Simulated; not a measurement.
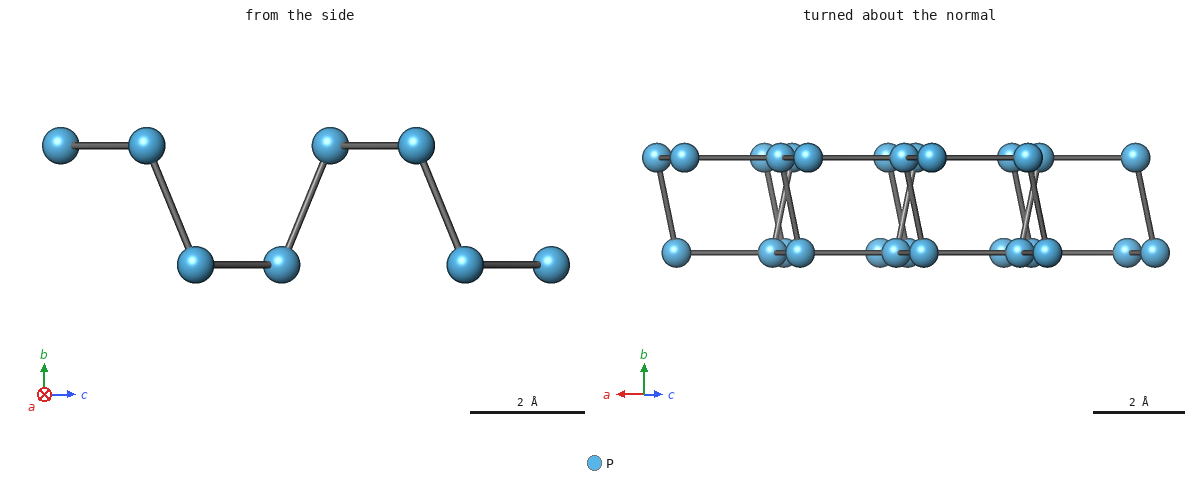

A ball-and-stick picture of a periodic sheet, seen from the side and turned about the normal. The surface normal points up in side views; the vacuum is left out. 3×2 cells are drawn in the plane, with atoms at the edges repeated.

The cell holds 4 P.

Q: Give the thickness from the bottom atom to the top atom.

A: About 2.1 Å from the lowest to the highest atom.

Q: List the atomic planes from top to bottom.

A: Two planes: P / P.

Q: What bonds hold it together?

A: Each P has three P in a trigonal pyramidal arrangement at about 2.2 to 2.3 Å. The bonds build P layers parallel to the surface.

The initial geometry was a structure listed in the Materials Project. The cell was then strained or its atoms displaced on purpose. It went into a calculation with the program.

Cost: the run behind this (4 atoms in its input, 3 SCF iterations) needed 22 s on one thread of Arm Neoverse V1, with a peak memory of 0.54 GiB. The host was shared, and the program was a development build.
